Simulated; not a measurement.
# CHP₂ (quartet): one geometry, many settings at a displaced geometry (v2)

What do other methods and options give for CHP₂ (quartet) at this geometry, and how long do they take?

Method: the settings change from run to run; program: unnamed code, Gaussian basis.

21 further runs of the same task are left out: 4 that didn't finish, 17 set aside as unsound or not needed. Runs told in other sessions of the task aren't counted.

## 1. The geometry

The geometry is a PBE0/def2-TZVP stationary point (not a proven minimum) with its atoms shifted at random (size 0.100 Å).

4 atoms, charge 0, spin multiplicity 4.

Atoms are counted from 1 here; the program's logs count them from 0.

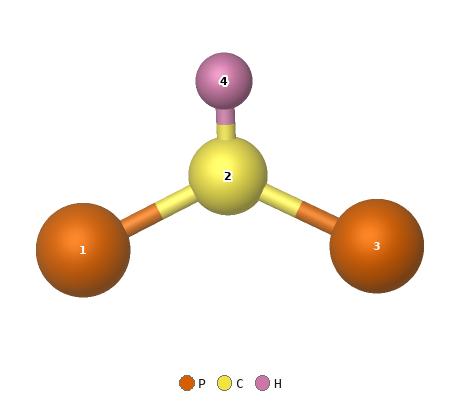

The structure; phosphorus orange, carbon yellow, hydrogen pink; atoms are numbered from 1 in the order of the file.

## 2. BCCD(T) on ROHF/cc-pVDZ

in.yaml reads:

```yaml
crystal:
  periodic: [false, false, false]
  atoms:
    - {symbol: P, position_ang: [0.062948, -0.132978, 1.544050]}
    - {symbol: C, position_ang: [-0.101926, 0.611815, 0.008035]}
    - {symbol: P, position_ang: [-0.025305, -0.157028, -1.547754]}
    - {symbol: H, position_ang: [0.057803, 1.621348, 0.018069]}
basis:
  gaussian: {orbitals: cc-pVDZ}
magnetization: {spin_polarized: false, initial_magnetization: 3}
correlation: {method: bccd_t, electrons: outside_noble_gas, diis_vectors: 12}
accuracy: high
```

The run is started by

```console
$ dft run in.yaml --threads 1 --pin off --events-out ev --progress --plain --max-ram 2393MiB
```

Output (excerpt; [...] marks lines left out):

```text
Functional definition: HF
  name "HF"
  cite "Fock, Z. Phys. 61, 126 (1930) doi:10.1007/BF01340294"
  parent pbe
[...]
1182 factors; integrals over basis functions are off by at most 3.5e-9 eV
[...]
mean field -19587.79485703 eV, -719.8381839118 hartree, gradient 1.8e-8 eV, S^2 3.750000; 3 other end points of the search recorded, 0 dependent functions left out
[...]
11 core orbitals not correlated: weight in the atoms' cores, before any rotation towards them, 1.000 or more for the frozen orbitals, at most 0.000 for the correlated occupied ones
reference -19587.79485703 eV, -719.8381839118 hartree; 9, 6 occupied and 35, 38 virtual orbitals, 1182 factors
second order -8.50020565 eV of doubles, -0.23905287 eV of singles
cycle   1  -9.36833340 eV  change   -6.2e-1 eV  update   1.0e-1
[...]
cycle  28  -9.81513634 eV  change   3.7e-11 eV  update  9.7e-10
perturbative correction -0.39312240 eV, -0.0144469817 hartree
Total energy: -19598.00311577 eV, -720.2133305011 hartree
```

It took 13 s on 1 thread of Arm Neoverse V1, shared host; peak memory 0.31 GiB.

From the report: correlation -10.2083 eV; largest double amplitude 0.10.

## 3. CCSDT(Q)/B on UHF/STO-3G

in.yaml: that of step 2 with these lines changed.

```diff
@@ -8,5 +8,4 @@
 basis:
-  gaussian: {orbitals: cc-pVDZ}
-magnetization: {spin_polarized: false, initial_magnetization: 3}
-correlation: {method: bccd_t, electrons: outside_noble_gas, diis_vectors: 12}
-accuracy: high
+  gaussian: {orbitals: STO-3G}
+magnetization: {spin_polarized: true, initial_magnetization: 3}
+correlation: {method: ccsdt_q_b, electrons: valence}
```

Launched as before.

Output (excerpt; [...] marks lines left out):

```text
Functional definition: HF
  name "HF"
  cite "Fock, Z. Phys. 61, 126 (1930) doi:10.1007/BF01340294"
  parent pbe
[...]
419 factors; integrals over basis functions are off by at most 2.8e-8 eV
[...]
mean field -19367.86953006 eV, -711.7560772162 hartree, gradient 1.6e-6 eV, S^2 4.304178; 5 other end points of the search recorded, 0 dependent functions left out
determinant -19367.86953006 eV, -711.7560772162 hartree, with singles and doubles -19370.64659824 eV, -711.8581325894 hartree
determinant -19365.95312506 eV, -711.6856506315 hartree, with singles and doubles -19370.72281136 eV, -711.8609333701 hartree
determinant -19365.95051061 eV, -711.6855545521 hartree, with singles and doubles -19370.69780489 eV, -711.8600143991 hartree
determinant -19365.80401728 eV, -711.6801710216 hartree, with singles and doubles -19370.71711256 eV, -711.8607239429 hartree
[...]
determinant -19365.95051061 eV, -711.6855545521 hartree, with singles and doubles -19370.61754520 eV, -711.8570649099 hartree
determinant -19365.80401728 eV, -711.6801710216 hartree, with singles and doubles -19370.59555829 eV, -711.8562569059 hartree
determinant -19365.78705543 eV, -711.6795476850 hartree, with singles and doubles -19370.61552961 eV, -711.8569908383 hartree
11 core orbitals not correlated: weight in the atoms' cores, before any rotation towards them, 1.000 or more for the frozen orbitals, at most 0.000 for the correlated occupied ones
reference -19367.86953006 eV, -711.7560772162 hartree; 9, 6 occupied and 4, 7 virtual orbitals, 419 factors
second order -1.83584840 eV of doubles, -0.00000000 eV of singles
cycle   1  -2.15671653 eV  change   -3.2e-1 eV  update   7.9e-2
[...]
cycle  18  -2.84639489 eV  change   -1.8e-6 eV  update   1.2e-6
perturbative correction -0.01243300 eV, -0.0004569043 hartree
Total energy: -19370.72835795 eV, -711.8611372032 hartree
```

Wall time 2.4 s (1 thread of Arm Neoverse V1, shared host).

From the report: ⟨S²⟩ of the determinant 4.304 (pure quartet: 3.75); correlation -2.8588 eV; T1 0.046; largest double amplitude 0.14. The determinant of CCSDT(Q)/B (⟨S²⟩ 4.30) is far from a pure spin state, so its energy mixes those of several spin states; high orders of coupled cluster remove much of that, low ones don't.

## 4. HF (ROHF)/6-31G

in.yaml: that of step 3 with these lines changed.

```diff
@@ -8,4 +8,5 @@
 basis:
-  gaussian: {orbitals: STO-3G}
-magnetization: {spin_polarized: true, initial_magnetization: 3}
-correlation: {method: ccsdt_q_b, electrons: valence}
+  gaussian: {orbitals: 6-31G, fitting: {mean_field: def2-universal-jkfit}}
+magnetization: {spin_polarized: false, initial_magnetization: 3}
+hamiltonian: {xc: hf}
+output: {orbitals: {seedname: orbitals}}
```

Same command.

Output:

```text
Functional definition: HF
  name "HF"
  cite "Fock, Z. Phys. 61, 126 (1930) doi:10.1007/BF01340294"
  parent pbe
  exchange = exact_x
  correlation = 0
349 factors; integrals over basis functions are off by at most 2.9e-2 eV
mean field evaluation 1: about -19584.2413 eV, gradient 1.1e1 eV
mean field evaluation 2: about -19585.0660 eV, gradient 3.4e0 eV
mean field evaluation 4: about -19585.1474 eV, gradient 4.8e-1 eV
mean field evaluation 8: about -19585.1561 eV, gradient 1.8e-1 eV
mean field evaluation 16: about -19512.8787 eV, gradient 1.2e2 eV
mean field evaluation 32: about -19585.0499 eV, gradient 1.2e0 eV
mean field -19585.17398782 eV, -719.7418687448 hartree, gradient 2.3e-5 eV, S^2 3.750000; 1 other end points of the search recorded, 0 dependent functions left out
reference -19585.17398782 eV, -719.7418687448 hartree; 20, 17 occupied and 17, 20 virtual orbitals, 349 factors
Total energy: -19585.17398782 eV, -719.7418687448 hartree
```

It took 0.42 s on 1 thread of Arm Neoverse V1, shared host.

## 5. CCSD(T) on ROHF/def2-mTZVP

in.yaml: that of step 4 with these lines changed.

```diff
@@ -8,5 +8,4 @@
 basis:
-  gaussian: {orbitals: 6-31G, fitting: {mean_field: def2-universal-jkfit}}
+  gaussian: {orbitals: def2-mTZVP}
 magnetization: {spin_polarized: false, initial_magnetization: 3}
-hamiltonian: {xc: hf}
-output: {orbitals: {seedname: orbitals}}
+correlation: {method: ccsd_t, electrons: valence, diis_vectors: 1}
```

Launched as before.

Output (excerpt; [...] marks lines left out):

```text
Functional definition: HF
  name "HF"
  cite "Fock, Z. Phys. 61, 126 (1930) doi:10.1007/BF01340294"
  parent pbe
[...]
558 factors; integrals over basis functions are off by at most 1.2e-3 eV
[...]
mean field -19588.10846917 eV, -719.8497089453 hartree, gradient 3.0e-6 eV, S^2 3.750000; 4 other end points of the search recorded, 0 dependent functions left out
[...]
determinant -19588.10846917 eV, -719.8497089453 hartree, with singles and doubles -19597.70743062 eV, -720.2024642721 hartree
determinant -19584.81136071 eV, -719.7285424441 hartree, with singles and doubles -19594.56014262 eV, -720.0868035712 hartree
11 core orbitals not correlated: weight in the atoms' cores, before any rotation towards them, 1.000 or more for the frozen orbitals, at most 0.000 for the correlated occupied ones
reference -19588.10846917 eV, -719.8497089453 hartree; 9, 6 occupied and 46, 49 virtual orbitals, 558 factors
second order -8.33815367 eV of doubles, -0.23472568 eV of singles
cycle   1  -9.59852197 eV  change    4.4e-4 eV  update   4.2e-3
[...]
cycle  18  -9.60191116 eV  change   -4.9e-6 eV  update   8.3e-6
perturbative correction -0.43370116 eV, -0.0159382237 hartree
Total energy: -19598.14408149 eV, -720.2185108958 hartree
```

Wall time 14 s (1 thread of Arm Neoverse V1, shared host).

From the report: correlation -10.0356 eV; T1 0.050; largest double amplitude 0.11.

## 6. All runs side by side

Where basis and cores are those of an earlier UCCSDT(Q)/cc-pVDZ run (-19598.0783 eV), and the records show the same count of frozen orbitals and kind of state, the miss against it is given; a blank cell means that this couldn't be shown.

| level | correlated | functions | energy (eV) | from UCCSDT(Q) (meV) | time |
| --- | --- | --- | --- | --- | --- |
| BCCD(T) on ROHF/cc-pVDZ | outside noble gas | 55 | -19598.0031 | 75.2 | 13 s |
| CCSDT(Q)/B on UHF/STO-3G | valence | 24 | -19370.7284 |  | 2.4 s |
| HF (ROHF)/6-31G |  | 37 | -19585.1740 |  | 0.42 s |
| CCSD(T) on ROHF/def2-mTZVP | valence | 66 | -19598.1441 |  | 14 s |

## 7. Outcome

| quantity | value |
| --- | --- |
| runs | 4 |
| quickest | HF (ROHF)/6-31G, 0.42 s |
| slowest | CCSD(T) on ROHF/def2-mTZVP, 14 s |

What this shows: Total energies in different bases, with other cores or another treatment of relativity can't be set against each other. CCSD(T) on ROHF/def2-mTZVP took 32 times as long as HF (ROHF)/6-31G; the jobs differ in more than the method.
